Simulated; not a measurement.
# BAs+ (quartet): wave-function methods side by side at distance B1–As2 = 1.586 Å, cc-pVDZ, part 2 of 2

Gaussian basis; cc-pVDZ, core rule «outside noble gas», up to 15 orbitals frozen. The steps go on from the part before.

### Step 9. CASSCF and MRCISD+Q, 5 electrons in 5 orbitals

in.yaml

```yaml
crystal:
  periodic: [false, false, false]
  atoms:
    - {symbol: B, position_ang: [0.000000, 0.000000, 0.000000]}
    - {symbol: As, position_ang: [0.000000, 0.000000, 1.586000]}
basis:
  gaussian: {orbitals: cc-pVDZ}
total_charge: 1
magnetization: {spin_polarized: false, initial_magnetization: 3}
correlation: {method: fic_mrcisd_q, electrons: outside_noble_gas, active_space: {window: {electrons: 5, orbitals: 5}}}
```

The run is started by

```console
$ dft run in.yaml --threads 1 --pin off --events-out ev --progress --plain --max-ram 2393MiB
```

What it wrote (excerpt; [...] marks lines left out):

```text
Functional definition: HF
  name "HF"
  cite "Fock, Z. Phys. 61, 126 (1930) doi:10.1007/BF01340294"
  parent pbe
[...]
462 factors; integrals over basis functions are off by at most 1.3e-3 eV
[...]
mean field -61453.60157821 eV, -2258.3782032518 hartree, gradient 2.2e-6 eV, S^2 3.750000; 0 other end points of the search recorded, 0 dependent functions left out
reference -61453.60157821 eV, -2258.3782032518 hartree; 20, 17 occupied and 21, 24 virtual orbitals, 462 factors
state -61453.91207453 eV, -2258.3896137812 hartree
contracted CI cycle   1: correlation 0.00000000 eV, 0.0000000000 hartree, residual 1.14e1 eV
contracted CI cycle   2: correlation -2.67234887 eV, -0.0982070097 hartree, residual 2.27e0 eV
contracted CI cycle   3: correlation -2.80415714 eV, -0.1030508741 hartree, residual 6.55e-1 eV
contracted CI cycle   4: correlation -2.81511493 eV, -0.1034535654 hartree, residual 1.97e-1 eV
contracted CI cycle   5: correlation -2.81614061 eV, -0.1034912587 hartree, residual 6.33e-2 eV
contracted CI cycle   6: correlation -2.81624205 eV, -0.1034949863 hartree, residual 1.99e-2 eV
contracted CI cycle   7: correlation -2.81625175 eV, -0.1034953428 hartree, residual 6.19e-3 eV
contracted CI cycle   8: correlation -2.81625269 eV, -0.1034953774 hartree, residual 1.85e-3 eV
contracted CI cycle   9: correlation -2.81625278 eV, -0.1034953806 hartree, residual 6.07e-4 eV
state -61453.91207453 eV, -2258.3896137812 hartree; corrected -61456.93271943 eV, -2258.5006204340 hartree
Total energy: -61456.93271943 eV, -2258.5006204340 hartree
```

Wall time 1.8 s (1 thread of Arm Neoverse V1, shared host).

From the report: 8 determinants; active occupations 1.97, 1.00, 1.00, 1.00, 0.02.

### Step 10. CASSCF and NEVPT2, 5 electrons in 5 orbitals

in.yaml: that of step 9 with these lines changed.

```diff
@@ -9,2 +9,2 @@
 magnetization: {spin_polarized: false, initial_magnetization: 3}
-correlation: {method: fic_mrcisd_q, electrons: outside_noble_gas, active_space: {window: {electrons: 5, orbitals: 5}}}
+correlation: {method: sc_nevpt2, electrons: outside_noble_gas, active_space: {window: {electrons: 5, orbitals: 5}}}
```

Same command.

What it wrote:

```text
Functional definition: HF
  name "HF"
  cite "Fock, Z. Phys. 61, 126 (1930) doi:10.1007/BF01340294"
  parent pbe
  exchange = exact_x
  correlation = 0
462 factors; integrals over basis functions are off by at most 1.3e-3 eV
mean field evaluation 1: about -61452.4602 eV, gradient 8.0e0 eV
mean field evaluation 2: about -61452.5489 eV, gradient 8.0e0 eV
mean field evaluation 4: about -61453.5366 eV, gradient 2.0e0 eV
mean field evaluation 8: about -61453.6003 eV, gradient 3.4e-1 eV
mean field evaluation 16: about -61453.6016 eV, gradient 2.3e-6 eV
mean field -61453.60157821 eV, -2258.3782032518 hartree, gradient 2.2e-6 eV, S^2 3.750000; 0 other end points of the search recorded, 0 dependent functions left out
reference -61453.60157821 eV, -2258.3782032518 hartree; 20, 17 occupied and 21, 24 virtual orbitals, 462 factors
state -61453.91207453 eV, -2258.3896137812 hartree
state -61453.91207453 eV, -2258.3896137812 hartree; corrected -61456.13893932 eV, -2258.4714495530 hartree
Total energy: -61456.13893932 eV, -2258.4714495530 hartree
```

It took 1.4 s on 1 thread of Arm Neoverse V1, shared host.

From the report: 8 determinants; active occupations 1.97, 1.00, 1.00, 1.00, 0.02.

### Step 11. CASSCF and MRCISD+Q, 7 electrons in 8 orbitals

in.yaml

```yaml
crystal:
  periodic: [false, false, false]
  atoms:
    - {symbol: B, position_ang: [0.000000, 0.000000, 0.000000]}
    - {symbol: As, position_ang: [0.000000, 0.000000, 1.586000]}
basis:
  gaussian: {orbitals: cc-pVDZ}
total_charge: 1
magnetization: {spin_polarized: false, initial_magnetization: 3}
correlation: {method: fic_mrcisd_q, electrons: outside_noble_gas, active_space: {window: {electrons: 7, orbitals: 8}, shells: [{species: As, l: s, shell: 4}, {species: As, l: p, shell: 4}, {species: B, l: s, shell: 2}, {species: B, l: p, shell: 2}]}}
```

Same command.

What it wrote (excerpt; [...] marks lines left out):

```text
Functional definition: HF
  name "HF"
  cite "Fock, Z. Phys. 61, 126 (1930) doi:10.1007/BF01340294"
  parent pbe
[...]
765 factors; integrals over basis functions are off by at most 1.7e-7 eV
[...]
mean field -61453.60164039 eV, -2258.3782055369 hartree, gradient 2.4e-6 eV, S^2 3.750000; 0 other end points of the search recorded, 0 dependent functions left out
reference -61453.60164039 eV, -2258.3782055369 hartree; 20, 17 occupied and 21, 24 virtual orbitals, 765 factors
state -61454.99443221 eV, -2258.4293896925 hartree
contracted CI cycle   1: correlation 0.00000000 eV, 0.0000000000 hartree, residual 9.64e0 eV
contracted CI cycle   2: correlation -1.83878499 eV, -0.0675741018 hartree, residual 1.82e0 eV
contracted CI cycle   3: correlation -1.89464435 eV, -0.0696268958 hartree, residual 3.23e-1 eV
contracted CI cycle   4: correlation -1.89661057 eV, -0.0696991527 hartree, residual 7.03e-2 eV
contracted CI cycle   5: correlation -1.89669936 eV, -0.0697024158 hartree, residual 1.54e-2 eV
contracted CI cycle   6: correlation -1.89670338 eV, -0.0697025635 hartree, residual 3.20e-3 eV
contracted CI cycle   7: correlation -1.89670355 eV, -0.0697025699 hartree, residual 6.99e-4 eV
state -61454.99443221 eV, -2258.4293896925 hartree; corrected -61456.97255422 eV, -2258.5020843354 hartree
Total energy: -61456.97255422 eV, -2258.5020843354 hartree
Checks for a lower state left out: starts, orbital_swaps
```

It took 3.3 s on 1 thread of Arm Neoverse V1, shared host.

From the report: 400 determinants; active occupations 1.98, 1.95, 1.00, 0.99, 0.99, 0.03, 0.03, 0.02.

### Step 12. CASSCF and NEVPT2, 7 electrons in 8 orbitals

in.yaml

```yaml
crystal:
  periodic: [false, false, false]
  atoms:
    - {symbol: B, position_ang: [0.000000, 0.000000, 0.000000]}
    - {symbol: As, position_ang: [0.000000, 0.000000, 1.586000]}
basis:
  gaussian: {orbitals: cc-pVDZ}
total_charge: 1
magnetization: {spin_polarized: false, initial_magnetization: 3}
correlation: {method: sc_nevpt2, electrons: outside_noble_gas, active_space: {window: {electrons: 7, orbitals: 8}, shells: [{species: As, l: s, shell: 4}, {species: As, l: p, shell: 4}, {species: B, l: s, shell: 2}, {species: B, l: p, shell: 2}]}}
```

Same command.

What it wrote:

```text
Functional definition: HF
  name "HF"
  cite "Fock, Z. Phys. 61, 126 (1930) doi:10.1007/BF01340294"
  parent pbe
  exchange = exact_x
  correlation = 0
765 factors; integrals over basis functions are off by at most 1.7e-7 eV
mean field evaluation 1: about -61452.3830 eV, gradient 7.9e0 eV
mean field evaluation 2: about -61452.5465 eV, gradient 8.0e0 eV
mean field evaluation 4: about -61453.5370 eV, gradient 2.0e0 eV
mean field evaluation 8: about -61453.6004 eV, gradient 3.5e-1 eV
mean field evaluation 16: about -61453.6016 eV, gradient 2.5e-6 eV
mean field -61453.60164039 eV, -2258.3782055369 hartree, gradient 2.4e-6 eV, S^2 3.750000; 0 other end points of the search recorded, 0 dependent functions left out
reference -61453.60164039 eV, -2258.3782055369 hartree; 20, 17 occupied and 21, 24 virtual orbitals, 765 factors
state -61454.99443221 eV, -2258.4293896925 hartree
state -61454.99443221 eV, -2258.4293896925 hartree; corrected -61456.52500510 eV, -2258.4856372086 hartree
Total energy: -61456.52500510 eV, -2258.4856372086 hartree
Checks for a lower state left out: starts, orbital_swaps
```

Wall time 2.5 s (1 thread of Arm Neoverse V1, shared host).

From the report: 400 determinants; active occupations 1.98, 1.95, 1.00, 0.99, 0.99, 0.03, 0.03, 0.02.

### Step 13. Full CI

in.yaml

```yaml
crystal:
  periodic: [false, false, false]
  atoms:
    - {symbol: B, position_ang: [0.000000, 0.000000, 0.000000]}
    - {symbol: As, position_ang: [0.000000, 0.000000, 1.586000]}
basis:
  gaussian: {orbitals: cc-pVDZ}
total_charge: 1
magnetization: {spin_polarized: false, initial_magnetization: 3}
correlation: {method: fci, electrons: outside_noble_gas}
```

The command is unchanged.

What it wrote:

```text
Functional definition: HF
  name "HF"
  cite "Fock, Z. Phys. 61, 126 (1930) doi:10.1007/BF01340294"
  parent pbe
  exchange = exact_x
  correlation = 0
765 factors; integrals over basis functions are off by at most 1.7e-7 eV
mean field evaluation 1: about -61452.3830 eV, gradient 7.9e0 eV
mean field evaluation 2: about -61452.5465 eV, gradient 8.0e0 eV
mean field evaluation 4: about -61453.5370 eV, gradient 2.0e0 eV
mean field evaluation 8: about -61453.6004 eV, gradient 3.5e-1 eV
mean field evaluation 16: about -61453.6016 eV, gradient 2.5e-6 eV
mean field -61453.60164039 eV, -2258.3782055369 hartree, gradient 2.4e-6 eV, S^2 3.750000; 0 other end points of the search recorded, 0 dependent functions left out
15 core orbitals not correlated: weight in the atoms' cores, before any rotation towards them, 0.999 or more for the frozen orbitals, at most 0.001 for the correlated occupied ones
reference -61453.60164039 eV, -2258.3782055369 hartree; 5, 2 occupied and 21, 24 virtual orbitals, 765 factors
state -61456.98241844 eV, -2258.5024468386 hartree
Total energy: -61456.98241844 eV, -2258.5024468386 hartree
```

It took 2.5 min on 1 thread of Arm Neoverse V1, shared host; peak memory 0.75 GiB.

From the report: 5,352,180 determinants, symmetry A2.

### Step 14. How many determinants matter

Natural occupations of the FCI state about the gap (report; correlated orbitals 1 to 10): 1.961, 1.919, 0.989, 0.985, 0.985, 0.040, 0.040, 0.021, 0.008, 0.008. The count of effectively unpaired electrons, Σ n²(2 − n)², is 3.04; a single determinant of this spin has 3.

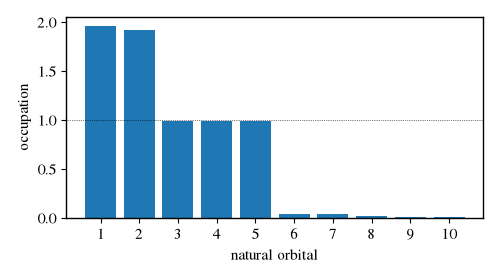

Natural occupations of the FCI state.

### Step 15. All levels against the top one

The yardstick is full CI for this spin, exact in this basis with these frozen cores. Rows without a time come out of other runs: HF, MP2 and CCSD of CCSD(T), CCSDT of CCSDT(Q), CASSCF and MRCISD of the multireference runs.

Differences are taken before rounding.

| method | energy from the lowest ROHF (meV) | from FCI (meV) | time |
| --- | --- | --- | --- |
| ROHF | 0.0 | +3380.8 |  |
| UHF | -56.4 | +3324.4 |  |
| RMP2 | -2572.3 | +808.6 |  |
| UMP2 | -2563.8 | +817.1 |  |
| CISD | -3152.8 | +228.0 | 1.4 s |
| RCCSD | -3234.1 | +146.7 |  |
| UCCSD | -3240.6 | +140.3 |  |
| RCCSD(T) | -3344.6 | +36.2 | 1.2 s |
| UCCSD(T) | -3350.3 | +30.5 | 1.3 s |
| BCCD(T) | -3344.0 | +36.8 | 1.4 s |
| RCCSDT | -3374.3 | +6.5 |  |
| UCCSDT | -3380.1 | +0.7 |  |
| RCCSDT(Q) | -3379.7 | +1.1 | 4.6 s |
| UCCSDT(Q) | -3385.9 | -5.1 | 4.4 s |
| CASSCF pair | -310.5 | +3070.3 |  |
| NEVPT2 pair | -2537.4 | +843.5 | 1.4 s |
| MRCISD pair | -3126.7 | +254.1 |  |
| MRCISD+Q pair | -3331.1 | +49.7 | 1.8 s |
| CASSCF valence | -1392.9 | +1988.0 |  |
| NEVPT2 valence | -2923.4 | +457.4 | 2.5 s |
| MRCISD valence | -3289.6 | +91.3 |  |
| MRCISD+Q valence | -3371.0 | +9.9 | 3.3 s |
| FCI | -3380.8 | 0 | 2.5 min |

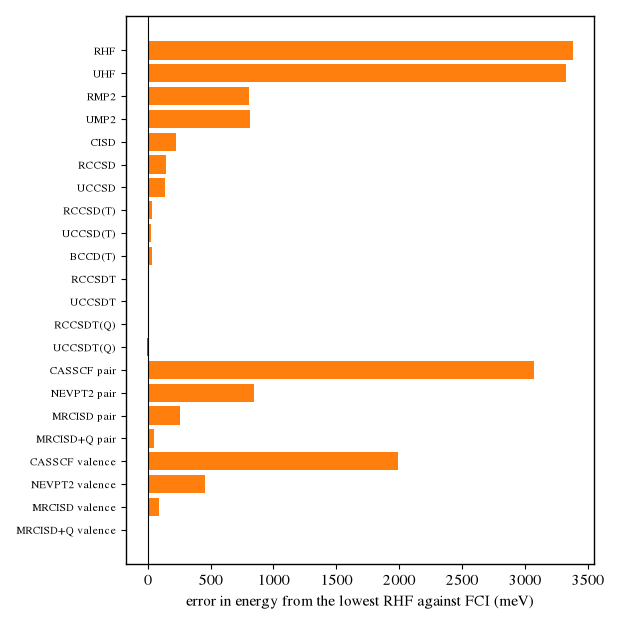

Error of each method against FCI.

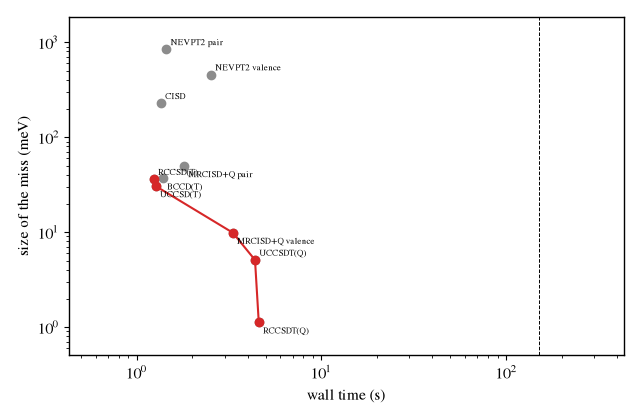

Accuracy for the time spent; red marks the levels that beat every quicker one drawn (of those quicker than the yardstick), and the dashed line is the time of FCI. Times are from a shared host.

### Step 16. What came out

This closing draws on all 2 parts.

```
                         quantity                                                                                value
          FCI from the ROHF energy                                                                           -3.3808 eV
                    RMP2 from FCI                                                                           +808.6 meV
                    UMP2 from FCI                                                                           +817.1 meV
                   RCCSD from FCI                                                                           +146.7 meV
                RCCSD(T) from FCI                                                                            +36.2 meV
                UCCSD(T) from FCI                                                                            +30.5 meV
               RCCSDT(Q) from FCI                                                                             +1.1 meV
               UCCSDT(Q) from FCI                                                                             -5.1 meV
             NEVPT2 pair from FCI                                                                           +843.5 meV
           MRCISD+Q pair from FCI                                                                            +49.7 meV
          NEVPT2 valence from FCI                                                                           +457.4 meV
levels within 1 kcal/mol (43 meV)  RCCSD(T), UCCSD(T), BCCD(T), RCCSDT, UCCSDT, RCCSDT(Q), UCCSDT(Q), MRCISD+Q valence
                    T1 diagnostic                                                                                0.025
   effectively unpaired electrons                                                                                 3.04
```

What this shows: RCCSD(T) misses by +36.2 meV, 1.1 % of the correlation energy. UCCSDT(Q) falls below full CI: unrestricted runs freeze a spin-polarised core, another one than full CI's, and coupled cluster isn't variational. One determinant dominates. Of the multireference levels listed MRCISD+Q valence comes nearest in total energy (+9.9 meV), which doesn't show that its space is the better one. These misses are within one basis, not against nature; the frozen cores of restricted and unrestricted runs differ, which can shift their rows.

Levels on UHF freeze UHF's core orbitals, full CI those of ROHF, so the U rows can settle a little off it for that reason alone.

With open shells the CI space here admits some triples and quadruples, so it is larger than plain CISD.

RCCSDT(Q) reaches 1.1 meV from the reference in 4.6 s, where FCI took 2.5 min; the quickest level in the cost chart, RCCSD(T), takes 1.2 s and misses by 36.2 meV.
